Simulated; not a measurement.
# LiIn: single points about a listed cell

A set of self-consistent runs on LiIn under moves of single atoms, further strains and shifts, distortions that keep the symmetry, other functionals, to map its energy surface near the listed cell.

Computed with an electronic-structure code (DFT PBEsol, scalar-relativistic, plane waves, PAW, unless a step's input says otherwise).

1 further run of the same task is left out (set aside as unsound or not needed).

**1. Starting point**

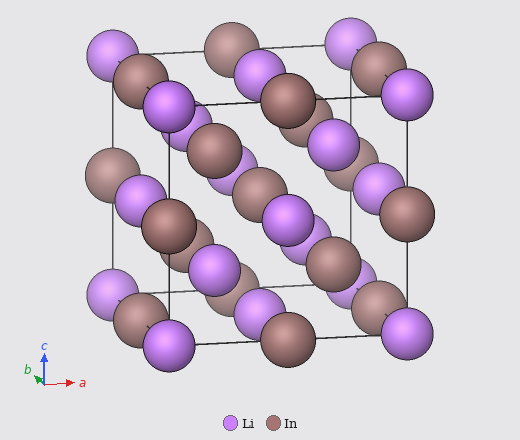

The starting structure, seen slightly off an axis (lithium purple, indium brown). Atoms on the faces are drawn again on the opposite ones. The cell drawn here is the conventional one.

As a file:

```
Li In
1.0
     0.00000    3.39300    3.39300
     3.39300    0.00000    3.39300
     3.39300    3.39300    0.00000
Li In
2 2
Direct
  0.00000 0.00000 0.00000
  0.25000 0.25000 0.25000
  0.50000 0.50000 0.50000
  0.75000 0.75000 0.75000
```

The structure comes from the Crystallography Open Database.

**2. A change within the space group**

What differs from the listed cell: strain xx, yy, zz, yz, xz, xy = -1.6, -1.6, -1.6, +0.0, +0.0, +0.0 %.

Input file input.yaml:

```yaml
crystal:
  lattice:
    - [0.0, 3.33779589, 3.33779589]
    - [3.33779589, 0.0, 3.33779589]
    - [3.33779589, 3.33779589, 0.0]
  atoms:
    - { symbol: Li, position: [0.0, 0.0, 0.0] }
    - { symbol: Li, position: [0.25, 0.25, 0.25] }
    - { symbol: In, position: [0.5, 0.5, 0.5] }
    - { symbol: In, position: [0.75, 0.75, 0.75] }
basis:
  ecutwfc: 420
kpoints:
  mp_grid: { grid: [12, 12, 12] }
hamiltonian:
  xc: pbesol
scf:
  occupations: { method: gaussian, width: 0.1 }
output:
  forces: true
  stress: true
  eigenvalues: true
```

Launch:

```bash
$ dft run input.yaml --threads 1 --pin off --max-ram 1331MiB --backend cpu --events-out ev --progress --plain --runs-dir out
```

Output (excerpt; [...] marks lines left out):

```text
Warning: RAYON_NUM_THREADS=1 ignored (pool sized by the plan → 1); use --threads N
[...]
Pseudopotentials: kind: paw
Pseudopotential: Li, paw, valence charge 3, recommended cutoff 420 eV (normal), Li.paw
Pseudopotential: In, paw, valence charge 13, recommended cutoff 420 eV (normal), In.paw
Functional definition: PBEsol
[...]
Crystal: 4 atoms, lattice volume = 74.372 Å³
Basis set: ecut = 420 eV, 1459 PW (Γ), exchange–correlation on 64×64×64 points (8 copies of the dense FFT grid, shifted against one another)
Bands: 20, of which v1, the nominal top of the filled ones, is band 16 counted from 1 (15 counted from 0)
Symmetry: 48 space group operations
Space group: Fd-3m (ITA 227), of the structure as read, at distance tolerance 4.2e-5 Å
k-points: 72 of 1728
[...]
SCF iter   1: F=—  HF=-11458.006588 eV  |F-HF|=—  |Δ(HF+E_count)|=         —  Δρ=3.75e-3  dr2=6.35e-3  ethr=1.77e-3  ⟨swp⟩=5.5  Hψ=6919  notcnv=0
[...]
SCF iter   7: F=-11458.002954 eV  HF=-11458.002954 eV  |F-HF|=5.64e-11  |Δ(HF+E_count)|=   6.54e-9  Δρ=1.87e-6  dr2=2.60e-9  ethr=3.13e-10  ⟨swp⟩=5.2  Hψ=5812  notcnv=0
[...]
SCF converged after 7 iterations
Free energy (F): -11458.002954 eV
[...]
E sigma→0 (E₀):  -11458.001260 eV
Entropy (-TS):   -0.003390 eV (-0.847 meV/atom)
Fermi energy:    9.067427 eV
[...]
--- Forces (eV/Å), atoms counted from 1 ---
  atom   1  Li    -0.00000000     0.00000000    -0.00000000
  atom   2  Li    -0.00000000    -0.00000000    -0.00000000
  atom   3  In     0.00000000    -0.00000000    -0.00000000
  atom   4  In    -0.00000000     0.00000000    -0.00000000
[...]
--- Stress (GPa, compression-positive) ---
        1.992702      -0.000000       0.000000
       -0.000000       1.992702      -0.000000
       -0.000000       0.000000       1.992702
  P = ⅓ Tr σ = 1.9927 GPa (19.927 kbar)
--- Band table (eV; the first three rows and the last of 72) ---
  k-point 0: bands = ["-37.8764", "-37.8522", "-6.3489", "-6.3489", "-6.3489", "-6.2936", "-6.2936", "-5.8847", "-5.8847", "-5.8847", "-5.8060", "-5.8060", "-0.6285", "9.6691", "9.6691", "9.6691", "9.8812", "10.0291", "10.0291", "10.0291"]
[...]
```

Wall time 3.2 s (1 thread of an x86-64 CPU, shared host); peak memory 0.44 GiB.

**3. One atom moved**

What differs from the listed cell: atom 2 (Li) moved by 0.23 Å.

Input file input.yaml:

```yaml
crystal:
  lattice:
    - [0.0, 3.393, 3.393]
    - [3.393, 0.0, 3.393]
    - [3.393, 3.393, 0.0]
  atoms:
    - { symbol: Li, position: [0.0, 0.0, 0.0] }
    - { symbol: Li, position: [0.2317152962, 0.3069053935, 0.224391394] }
    - { symbol: In, position: [0.5, 0.5, 0.5] }
    - { symbol: In, position: [0.75, 0.75, 0.75] }
basis:
  ecutwfc: 420
kpoints:
  mp_grid: { grid: [10, 10, 10] }
hamiltonian:
  xc: pbesol
scf:
  occupations: { method: gaussian, width: 0.1 }
output:
  forces: true
  stress: true
  eigenvalues: true
```

Launch:

```bash
$ dft run input.yaml --threads 1 --pin off --max-ram 1331MiB --backend cpu --events-out ev --progress --plain --runs-dir out
```

Output (excerpt; [...] marks lines left out):

```text
Warning: RAYON_NUM_THREADS=1 ignored (pool sized by the plan → 1); use --threads N
[...]
Pseudopotentials: kind: paw
Pseudopotential: Li, paw, valence charge 3, recommended cutoff 420 eV (normal), Li.paw
Pseudopotential: In, paw, valence charge 13, recommended cutoff 420 eV (normal), In.paw
Functional definition: PBEsol
[...]
Crystal: 4 atoms, lattice volume = 78.123 Å³
Basis set: ecut = 420 eV, 1471 PW (Γ), exchange–correlation on 72×72×72 points (8 copies of the dense FFT grid, shifted against one another)
Bands: 20, of which v1, the nominal top of the filled ones, is band 16 counted from 1 (15 counted from 0)
Symmetry: 1 space group operations
Space group: P1 (ITA 1), of the structure as read, at distance tolerance 4.3e-5 Å
k-points: 504 of 1000 (time reversal used)
[...]
SCF converged after 7 iterations
Free energy (F): -11457.986150 eV
[...]
E sigma→0 (E₀):  -11457.983614 eV
Entropy (-TS):   -0.005074 eV (-1.268 meV/atom)
Fermi energy:    8.433792 eV
[...]
--- Forces (eV/Å), atoms counted from 1 ---
  atom   1  Li     0.08242725    -0.09794956     0.09103967
  atom   2  Li    -0.13675098     0.20621337    -0.17804660
  atom   3  In     0.03603922    -0.08777097     0.06789041
  atom   4  In     0.01827974    -0.02048794     0.01911223
[...]
--- Stress (GPa, compression-positive) ---
        0.068321      -0.136506       0.109809
       -0.136506       0.082487      -0.187940
        0.109809      -0.187940       0.075304
  P = ⅓ Tr σ = 0.0754 GPa (0.754 kbar)
--- Band table (eV; the first three rows and the last of 504) ---
  k-point 0: bands = ["-38.4740", "-38.4490", "-6.8190", "-6.8185", "-6.8147", "-6.7663", "-6.7662", "-6.4055", "-6.4041", "-6.3974", "-6.3377", "-6.3376", "-0.9167", "8.9285", "9.0515", "9.0744", "9.0771", "9.3332", "9.3633", "9.6393"]
[...]
```

Run time: 65 s. Hardware: 1 thread of an x86-64 CPU, shared host; peak memory 0.93 GiB.

**4. Functional and cell changed: r2SCAN**

The change: strain xx, yy, zz, yz, xz, xy = +1.2, +1.2, +1.2, +0.0, +0.0, +0.0 %.

Input file input.yaml:

```yaml
crystal:
  lattice:
    - [0.0, 3.43276596, 3.43276596]
    - [3.43276596, 0.0, 3.43276596]
    - [3.43276596, 3.43276596, 0.0]
  atoms:
    - { symbol: Li, position: [0.0, 0.0, 0.0] }
    - { symbol: Li, position: [0.25, 0.25, 0.25] }
    - { symbol: In, position: [0.5, 0.5, 0.5] }
    - { symbol: In, position: [0.75, 0.75, 0.75] }
basis:
  ecutwfc: 500
kpoints:
  mp_grid: { grid: [12, 12, 12] }
hamiltonian:
  xc: r2scan
scf:
  occupations: { method: gaussian, width: 0.1 }
output:
  forces: true
  stress: true
  eigenvalues: true
  populations: true
```

Launch:

```bash
$ dft run input.yaml --threads 1 --pin off --max-ram 1331MiB --backend cpu --events-out ev --progress --plain --runs-dir out
```

Output (excerpt; [...] marks lines left out):

```text
Warning: RAYON_NUM_THREADS=1 ignored (pool sized by the plan → 1); use --threads N
[...]
Pseudopotentials: kind: paw
Pseudopotential: Li, paw, valence charge 3, recommended cutoff 500 eV (meta_gga), Li.paw
Pseudopotential: In, paw, valence charge 13, recommended cutoff 500 eV (meta_gga), In.paw
Functional definition: r2SCAN
[...]
Crystal: 4 atoms, lattice volume = 80.903 Å³
Basis set: ecut = 500 eV, 2085 PW (Γ), exchange–correlation on 144×144×144 points (64 copies of the dense FFT grid, shifted against one another)
Bands: 20, of which v1, the nominal top of the filled ones, is band 16 counted from 1 (15 counted from 0)
Symmetry: 48 space group operations
Space group: Fd-3m (ITA 227), of the structure as read, at distance tolerance 4.3e-5 Å
k-points: 72 of 1728
[...]
Entropy (-TS):   -0.003734 eV (-0.933 meV/atom)
Fermi energy:    8.276581 eV
[...]
--- Forces (eV/Å), atoms counted from 1 ---
  atom   1  Li     0.00000000     0.00000000     0.00000000
  atom   2  Li     0.00000000    -0.00000000     0.00000000
  atom   3  In     0.00000000     0.00000000    -0.00000000
  atom   4  In     0.00000000     0.00000000     0.00000000
[...]
--- Stress (GPa, compression-positive) ---
       -0.626344      -0.000000      -0.000000
       -0.000000      -0.626344      -0.000000
        0.000000      -0.000000      -0.626344
  P = ⅓ Tr σ = -0.6263 GPa (-6.263 kbar)
--- Band table (eV; the first three rows and the last of 72) ---
  k-point 0: bands = ["-41.1707", "-41.1552", "-7.6499", "-7.6499", "-7.6499", "-7.6047", "-7.6047", "-7.2549", "-7.2549", "-7.2549", "-7.1895", "-7.1895", "-1.4783", "8.7980", "8.7980", "8.7980", "8.8837", "9.2271", "9.2271", "9.2271"]
[...]
--- Löwdin populations: 4 sites ---
  site symbol       q [e]
     0     Li      2.2654
     1     Li      2.2654
     2     In     13.6753
     3     In     13.6753
  spilling = 0.003708 (of n_electrons = 32.000000)
```

Wall time 18 s (1 thread of an x86-64 CPU, shared host); peak memory 0.68 GiB.

Per atom:

| atom | Löwdin electrons |
| --- | --- |
| Li1 | 2.27 |
| Li2 | 2.27 |
| In3 | 13.68 |
| In4 | 13.68 |

**5. A distortion that keeps the symmetry**

Against the listed cell: strain xx, yy, zz, yz, xz, xy = +4.1, +4.1, +4.1, +0.0, +0.0, +0.0 %.

Input file input.yaml:

```yaml
crystal:
  lattice:
    - [0.0, 3.53306304, 3.53306304]
    - [3.53306304, 0.0, 3.53306304]
    - [3.53306304, 3.53306304, 0.0]
  atoms:
    - { symbol: Li, position: [0.0, 0.0, 0.0] }
    - { symbol: Li, position: [0.25, 0.25, 0.25] }
    - { symbol: In, position: [0.5, 0.5, 0.5] }
    - { symbol: In, position: [0.75, 0.75, 0.75] }
basis:
  ecutwfc: 420
kpoints:
  mp_grid: { grid: [10, 10, 10] }
hamiltonian:
  xc: pbesol
scf:
  occupations: { method: gaussian, width: 0.1 }
output:
  forces: true
  stress: true
  eigenvalues: true
```

Launch:

```bash
$ dft run input.yaml --threads 1 --pin off --max-ram 1331MiB --backend cpu --events-out ev --progress --plain --runs-dir out
```

Output (excerpt; [...] marks lines left out):

```text
Warning: RAYON_NUM_THREADS=1 ignored (pool sized by the plan → 1); use --threads N
[...]
Pseudopotentials: kind: paw
Pseudopotential: Li, paw, valence charge 3, recommended cutoff 420 eV (normal), Li.paw
Pseudopotential: In, paw, valence charge 13, recommended cutoff 420 eV (normal), In.paw
Functional definition: PBEsol
[...]
Crystal: 4 atoms, lattice volume = 88.203 Å³
Basis set: ecut = 420 eV, 1759 PW (Γ), exchange–correlation on 72×72×72 points (8 copies of the dense FFT grid, shifted against one another)
Bands: 20, of which v1, the nominal top of the filled ones, is band 16 counted from 1 (15 counted from 0)
Symmetry: 48 space group operations
Space group: Fd-3m (ITA 227), of the structure as read, at distance tolerance 4.5e-5 Å
k-points: 47 of 1000
[...]
SCF iter   1: F=—  HF=-11457.898564 eV  |F-HF|=—  |Δ(HF+E_count)|=         —  Δρ=2.92e-3  dr2=3.64e-3  ethr=1.77e-3  ⟨swp⟩=5.3  Hψ=4378  notcnv=0
[...]
SCF converged after 6 iterations
Free energy (F): -11457.895166 eV
[...]
E sigma→0 (E₀):  -11457.893223 eV
Entropy (-TS):   -0.003887 eV (-0.972 meV/atom)
Fermi energy:    7.023844 eV
[...]
--- Forces (eV/Å), atoms counted from 1 ---
  atom   1  Li     0.00000000     0.00000000     0.00000000
  atom   2  Li     0.00000000     0.00000000    -0.00000000
  atom   3  In     0.00000000     0.00000000     0.00000000
  atom   4  In     0.00000000     0.00000000    -0.00000000
[...]
--- Stress (GPa, compression-positive) ---
       -3.502964      -0.000000       0.000000
       -0.000000      -3.502964       0.000000
       -0.000000      -0.000000      -3.502964
  P = ⅓ Tr σ = -3.5030 GPa (-35.030 kbar)
--- Band table (eV; the first three rows and the last of 47) ---
  k-point 0: bands = ["-39.8568", "-39.8445", "-7.8812", "-7.8812", "-7.8812", "-7.8397", "-7.8397", "-7.5694", "-7.5694", "-7.5694", "-7.5308", "-7.5308", "-1.5457", "6.9585", "7.7335", "7.7335", "7.7335", "8.1564", "8.1564", "8.1564"]
[...]
```

Wall time 7.7 s (1 thread of an x86-64 CPU, shared host); peak memory 0.44 GiB.

**6. Functional and cell changed: LDA**

What differs from the listed cell: strain xx, yy, zz, yz, xz, xy = +0.4, +0.4, +0.4, +0.0, +0.0, +0.0 %.

Input file input.yaml:

```yaml
crystal:
  lattice:
    - [0.0, 3.40541838, 3.40541838]
    - [3.40541838, 0.0, 3.40541838]
    - [3.40541838, 3.40541838, 0.0]
  atoms:
    - { symbol: Li, position: [0.0, 0.0, 0.0] }
    - { symbol: Li, position: [0.25, 0.25, 0.25] }
    - { symbol: In, position: [0.5, 0.5, 0.5] }
    - { symbol: In, position: [0.75, 0.75, 0.75] }
basis:
  ecutwfc: 420
kpoints:
  mp_grid: { grid: [12, 12, 12] }
hamiltonian:
  xc: lda
scf:
  occupations: { method: gaussian, width: 0.1 }
output:
  forces: true
  stress: true
  eigenvalues: true
  populations: true
```

Launch:

```bash
$ dft run input.yaml --threads 1 --pin off --max-ram 1331MiB --backend cpu --events-out ev --progress --plain --runs-dir out
```

Output (excerpt; [...] marks lines left out):

```text
Warning: RAYON_NUM_THREADS=1 ignored (pool sized by the plan → 1); use --threads N
[...]
Pseudopotentials: kind: paw
Pseudopotential: Li, paw, valence charge 3, recommended cutoff 420 eV (normal), Li.paw
Pseudopotential: In, paw, valence charge 13, recommended cutoff 420 eV (normal), In.paw
Functional definition: SPW92
[...]
Crystal: 4 atoms, lattice volume = 78.984 Å³
Basis set: ecut = 420 eV, 1471 PW (Γ)
Bands: 20, of which v1, the nominal top of the filled ones, is band 16 counted from 1 (15 counted from 0)
Symmetry: 48 space group operations
Space group: Fd-3m (ITA 227), of the structure as read, at distance tolerance 4.3e-5 Å
k-points: 72 of 1728
[...]
SCF iter   1: F=—  HF=-11318.966340 eV  |F-HF|=—  |Δ(HF+E_count)|=         —  Δρ=7.88e-3  dr2=2.16e-2  ethr=1.77e-3  ⟨swp⟩=5.4  Hψ=6740  notcnv=0
[...]
Entropy (-TS):   -0.003652 eV (-0.913 meV/atom)
Fermi energy:    8.139694 eV
[...]
--- Forces (eV/Å), atoms counted from 1 ---
  atom   1  Li     0.00000000    -0.00000000    -0.00000000
  atom   2  Li     0.00000000    -0.00000000     0.00000000
  atom   3  In    -0.00000000    -0.00000000     0.00000000
  atom   4  In    -0.00000000     0.00000000     0.00000000
[...]
--- Stress (GPa, compression-positive) ---
       -2.356564       0.000000       0.000000
        0.000000      -2.356564       0.000000
       -0.000000       0.000000      -2.356564
  P = ⅓ Tr σ = -2.3566 GPa (-23.566 kbar)
--- Band table (eV; the first three rows and the last of 72) ---
  k-point 0: bands = ["-38.4647", "-38.4446", "-7.0517", "-7.0517", "-7.0517", "-7.0014", "-7.0014", "-6.6453", "-6.6453", "-6.6453", "-6.5834", "-6.5834", "-1.1525", "8.4740", "8.7907", "8.7907", "8.7907", "9.1717", "9.1717", "9.1717"]
[...]
--- Löwdin populations: 4 sites ---
  site symbol       q [e]
     0     Li      2.2703
     1     Li      2.2703
     2     In     13.6628
     3     In     13.6628
  spilling = 0.004182 (of n_electrons = 32.000000)
```

Wall time 9.7 s (1 thread of an x86-64 CPU, shared host); peak memory 0.43 GiB.

Site by site:

| atom | Löwdin electrons |
| --- | --- |
| Li1 | 2.27 |
| Li2 | 2.27 |
| In3 | 13.66 |
| In4 | 13.66 |

**7. Variant: occupations.method fermi_dirac, occupations.width 0.15, mixing.algorithm anderson, mixing.beta 0.05, mixing.ndim 8**

Edit input.yaml of step 6 so:

```diff
@@ -17,7 +17,7 @@
 scf:
-  occupations: { method: gaussian, width: 0.1 }
+  occupations: { method: fermi_dirac, width: 0.15 }
+  mixing: { algorithm: anderson, beta: 0.05, ndim: 8 }
 output:
   forces: true
+  eigenvalues: true
   stress: true
-  eigenvalues: true
-  populations: true
```

Launch:

```bash
$ dft run input.yaml --threads 1 --pin off --max-ram 1331MiB --backend cpu --events-out ev --progress --plain --runs-dir out
```

Output (excerpt; [...] marks lines left out):

```text
Warning: RAYON_NUM_THREADS=1 ignored (pool sized by the plan → 1); use --threads N
band count auto-derived: 21 (N_el = 32.0; filled up to band 16; 20 by the electrons, moments and atoms)
[...]
Pseudopotentials: kind: paw
Pseudopotential: Li, paw, valence charge 3, recommended cutoff 420 eV (normal), Li.paw
Pseudopotential: In, paw, valence charge 13, recommended cutoff 420 eV (normal), In.paw
Functional definition: SPW92
[...]
Crystal: 4 atoms, lattice volume = 78.984 Å³
Basis set: ecut = 420 eV, 1471 PW (Γ)
Bands: 21, of which v1, the nominal top of the filled ones, is band 16 counted from 1 (15 counted from 0)
Symmetry: 48 space group operations
Space group: Fd-3m (ITA 227), of the structure as read, at distance tolerance 4.3e-5 Å
k-points: 72 of 1728
[...]
SCF iter   1: F=—  HF=-11318.991885 eV  |F-HF|=—  |Δ(HF+E_count)|=         —  Δρ=7.89e-3  dr2=2.11e-2  ethr=1.77e-3  ⟨swp⟩=5.2  Hψ=6908  notcnv=0
[...]
Free energy (F): -11318.979142 eV
[...]
E sigma→0 (E₀):  -11318.949715 eV
Entropy (-TS):   -0.058854 eV (-14.714 meV/atom)
Fermi energy:    8.041228 eV
[...]
--- Forces (eV/Å), atoms counted from 1 ---
  atom   1  Li     0.00000000    -0.00000000     0.00000000
  atom   2  Li     0.00000000    -0.00000000     0.00000000
  atom   3  In     0.00000000    -0.00000000    -0.00000000
  atom   4  In    -0.00000000    -0.00000000    -0.00000000
[...]
--- Stress (GPa, compression-positive) ---
       -2.257716      -0.000000      -0.000000
        0.000000      -2.257716      -0.000000
        0.000000       0.000000      -2.257716
  P = ⅓ Tr σ = -2.2577 GPa (-22.577 kbar)
--- Band table (eV; the first three rows and the last of 72) ---
  k-point 0: bands = ["-38.4472", "-38.4271", "-7.0593", "-7.0593", "-7.0593", "-7.0088", "-7.0088", "-6.6528", "-6.6528", "-6.6528", "-6.5908", "-6.5908", "-1.1569", "8.4679", "8.7860", "8.7860", "8.7860", "9.1705", "9.1705", "9.1705", "11.4575"]
[...]
```

It took 9.3 s on 1 thread of an x86-64 CPU, shared host; peak memory 0.44 GiB.

| run | ending | energy change | pressure (GPa) | gap (eV) | force (eV/Å) | cycles | time |
| --- | --- | --- | --- | --- | --- | --- | --- |
| step 6 | converged | 0 | -2.4 | 0.00 | 0.00 | 6 | 9.7 s |
| variant | converged | +0.4 meV/atom (σ→0) | -2.3 | 0.00 | 0.00 | 11 | 9.3 s |

Changing the smearing and mixing leaves the energy as it was (+0.4 meV/atom). Cost: 11 SCF cycles against 6.

**8. A change within the space group**

Against the listed cell: strain xx, yy, zz, yz, xz, xy = -0.7, -0.7, -0.7, +0.0, +0.0, +0.0 %.

Edit input.yaml of step 6 so:

```diff
@@ -2,5 +2,5 @@
   lattice:
-    - [0.0, 3.40541838, 3.40541838]
-    - [3.40541838, 0.0, 3.40541838]
-    - [3.40541838, 3.40541838, 0.0]
+    - [0.0, 3.36850254, 3.36850254]
+    - [3.36850254, 0.0, 3.36850254]
+    - [3.36850254, 3.36850254, 0.0]
   atoms:
@@ -15,3 +15,3 @@
 hamiltonian:
-  xc: lda
+  xc: pbesol
 scf:
@@ -22,2 +22 @@
   eigenvalues: true
-  populations: true
```

Launch:

```bash
$ dft run input.yaml --threads 1 --pin off --max-ram 1331MiB --backend cpu --events-out ev --progress --plain --runs-dir out
```

Output (excerpt; [...] marks lines left out):

```text
Warning: RAYON_NUM_THREADS=1 ignored (pool sized by the plan → 1); use --threads N
[...]
Pseudopotentials: kind: paw
Pseudopotential: Li, paw, valence charge 3, recommended cutoff 420 eV (normal), Li.paw
Pseudopotential: In, paw, valence charge 13, recommended cutoff 420 eV (normal), In.paw
Functional definition: PBEsol
[...]
Crystal: 4 atoms, lattice volume = 76.444 Å³
Basis set: ecut = 420 eV, 1459 PW (Γ), exchange–correlation on 64×64×64 points (8 copies of the dense FFT grid, shifted against one another)
Bands: 20, of which v1, the nominal top of the filled ones, is band 16 counted from 1 (15 counted from 0)
Symmetry: 48 space group operations
Space group: Fd-3m (ITA 227), of the structure as read, at distance tolerance 4.2e-5 Å
k-points: 72 of 1728
[...]
SCF iter   1: F=—  HF=-11458.023739 eV  |F-HF|=—  |Δ(HF+E_count)|=         —  Δρ=3.66e-3  dr2=5.88e-3  ethr=1.77e-3  ⟨swp⟩=5.5  Hψ=6902  notcnv=0
[...]
SCF converged after 7 iterations
Free energy (F): -11458.020454 eV
[...]
E sigma→0 (E₀):  -11458.018677 eV
Entropy (-TS):   -0.003554 eV (-0.888 meV/atom)
Fermi energy:    8.709311 eV
[...]
--- Forces (eV/Å), atoms counted from 1 ---
  atom   1  Li    -0.00000000     0.00000000     0.00000000
  atom   2  Li    -0.00000000    -0.00000000     0.00000000
  atom   3  In    -0.00000000     0.00000000     0.00000000
  atom   4  In    -0.00000000     0.00000000     0.00000000
[...]
--- Stress (GPa, compression-positive) ---
        0.747435      -0.000000      -0.000000
       -0.000000       0.747435       0.000000
       -0.000000      -0.000000       0.747435
  P = ⅓ Tr σ = 0.7474 GPa (7.474 kbar)
--- Band table (eV; the first three rows and the last of 72) ---
  k-point 0: bands = ["-38.2145", "-38.1928", "-6.6070", "-6.6070", "-6.6070", "-6.5541", "-6.5541", "-6.1710", "-6.1710", "-6.1710", "-6.1003", "-6.1003", "-0.7889", "9.3333", "9.3333", "9.3333", "9.3767", "9.7052", "9.7052", "9.7052"]
[...]
```

It took 7.8 s on 1 thread of an x86-64 CPU, shared host; peak memory 0.45 GiB.

**9. All points side by side**

| step | case | energy (meV/atom) | pressure (GPa) | largest force (eV/Å) | gap on the mesh (eV) |
| --- | --- | --- | --- | --- | --- |
| 2 | a change within the space group | +0.0 | 2.0 | 0.00 | 0.00 |
| 3 | one atom moved | +4.4* | 0.1 | 0.30 | 0.00 |
| 4 | functional and cell changed: r2SCAN | n/a | -0.6 | 0.00 | 0.00 |
| 5 | a distortion that keeps the symmetry | +27.0* | -3.5 | 0.00 | 0.00 |
| 6 | functional and cell changed: LDA | n/a | -2.4 | 0.00 | 0.00 |
| 8 | a change within the space group | -4.4 | 0.7 | 0.00 | 0.00 |

Energies are counted from step 2, with the smearing taken to zero; a star marks another k mesh, which can shift energies by itself, so starred rows don't rank against the others. Other atoms or functionals have another zero of energy (n/a). A gap of 0.00 means none on the mesh at this level.

What this shows: Among the distorted cells of the listed formula and level the largest force, 0.30 eV/Å, acts on Li2 in step 3. The pressure is 2.0 GPa in the smallest cell and -3.5 GPa in the largest; between them shape and moved atoms count too. The distorted cells of the listed formula and level show no gap on the mesh.
